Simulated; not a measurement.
# BH₃Cl (doublet): trial inputs and their diagnosis at distance Cl1–H2 along a hydrogen transfer = 1.932 Å

2 inputs are run for BH₃Cl (doublet) as typed; the log has to tell whether the result can be used and what must change.

Program: an electronic-structure code, Gaussian basis. Level of theory: the settings change from run to run. These are calculated values, not measurements.

12 further runs of the same task are left out: 5 for a known fault of the program, 1 for a mislabelled method, 6 that didn't finish.

### Step 1. The geometry

The geometry derives from fragments relaxed apart (PBE0/def2-TZVP) and kept rigid, so it is no stationary point. A hydrogen atom is moved between rigid fragments.

5 atoms, charge 0, spin multiplicity 2.

Atoms are counted from 1 here; the program's logs count them from 0.

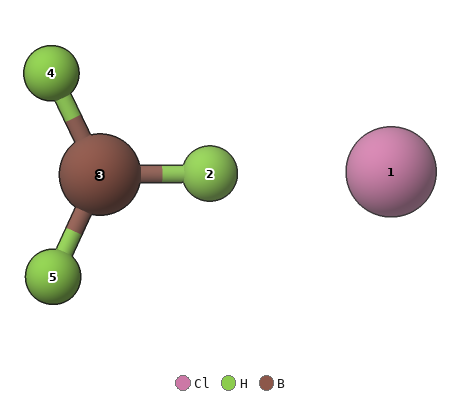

The geometry (chlorine pink, hydrogen green, boron brown); atoms are numbered from 1 in the order of the file.

Geometry (Å):

```xyz
5
charge 0, multiplicity 2
Cl   -0.8676    0.0000    0.0000
H     1.0644    0.0000    0.0000
B     2.2344    0.0000    0.0000
H     2.7435    0.0000    1.0770
H     2.7435    0.0000   -1.0770
```

### Step 2. Attempt 1

The input, in.yaml:

```yaml
crystal:
  periodic: [false, false, false]
  atoms:
    - {symbol: Cl, position_ang: [-0.867609, 0.000000, 0.000000]}
    - {symbol: H, position_ang: [1.064391, 0.000000, 0.000000]}
    - {symbol: B, position_ang: [2.234391, 0.000000, 0.000000]}
    - {symbol: H, position_ang: [2.743464, 0.000000, 1.077008]}
    - {symbol: H, position_ang: [2.743464, 0.000000, -1.077008]}
basis:
  gaussian: {orbitals: cc-pVDZ}
correlation: {method: sc_nevpt2, electrons: outside_noble_gas, active_space: {window: {electrons: 3, orbitals: 3}}}
scf: {lower_state_search: off}
magnetization: {spin_polarized: true, initial_magnetization: 1}
```

The run is started by

```bash
> dft run in.yaml --threads 1 --pin off --events-out ev --progress --plain --max-ram 2393MiB
```

Standard output:

```text
Error: invalid value for `correlation.active_space`: it starts from restricted Hartree–Fock orbitals; set hamiltonian.xc: hf without magnetization.spin_polarized
```

It took 0.03 s on 1 thread of Intel Xeon Platinum 8375C at 2.90GHz, shared host.

What is wrong: The run was refused. An active space is asked on unrestricted orbitals. Cure: drop spin_polarized: true.

### Step 3. Attempt 2

The input, in.yaml:

```yaml
crystal:
  periodic: [false, false, false]
  atoms:
    - {symbol: Cl, position_ang: [-0.867609, 0.000000, 0.000000]}
    - {symbol: H, position_ang: [1.064391, 0.000000, 0.000000]}
    - {symbol: B, position_ang: [2.234391, 0.000000, 0.000000]}
    - {symbol: H, position_ang: [2.743464, 0.000000, 1.077008]}
    - {symbol: H, position_ang: [2.743464, 0.000000, -1.077008]}
basis:
  gaussian: {orbitals: def2-SVP}
magnetization: {spin_polarized: false, initial_magnetization: 1}
correlation: {active_space: {ras: {orbitals: [6, 1, 34], electrons: 33, max_holes: 2, max_particles: 2}, fixed_orbitals: true}}
accuracy: high
```

Launched as before.

Standard output:

```text
Functional definition: HF
  name "HF"
  cite "Fock, Z. Phys. 61, 126 (1930) doi:10.1007/BF01340294"
  parent pbe
  exchange = exact_x
  correlation = 0
931 factors; integrals over basis functions are off by at most 3.9e-9 eV
mean field evaluation 1: about -13213.4814 eV, gradient 1.4e1 eV
mean field evaluation 2: about -13213.5025 eV, gradient 1.4e1 eV
mean field evaluation 4: about -13215.5869 eV, gradient 3.4e0 eV
mean field evaluation 8: about -13215.7755 eV, gradient 3.0e-1 eV
mean field evaluation 16: about -13215.7765 eV, gradient 2.8e-7 eV
mean field evaluation 32: about -13215.1305 eV, gradient 5.4e-2 eV
mean field evaluation 64: about -13215.4398 eV, gradient 2.4e0 eV
mean field evaluation 96: about -13215.1411 eV, gradient 6.0e-1 eV
mean field -13215.77648607 eV, -485.6708278879 hartree, gradient 1.8e-8 eV, S^2 0.750000; 12 other end points of the search recorded, 0 dependent functions left out
reference -13215.77648607 eV, -485.6708278879 hartree; 13, 12 occupied and 34, 35 virtual orbitals, 931 factors
Error: 33 electrons in 41 orbitals form no window around the highest filled level of the reference
```

Run time: 1.7 s. Hardware: 1 thread of Intel Xeon Platinum 8375C at 2.90GHz, shared host.

Diagnosis: The run stopped with an error. The electron count of the restricted space is wrong. To mend it, count the correlated electrons again.

### Step 4. Summary

| attempt | level | ended | cause | time |
| --- | --- | --- | --- | --- |
| 1 | NEVPT2(3,3)/cc-pVDZ | refused | an active space is asked on unrestricted orbitals | 0.03 s |
| 2 | CISD/def2-SVP | stopped by an error | the electron count of the restricted space is wrong | 1.7 s |

1 refused, 1 stopped by an error.
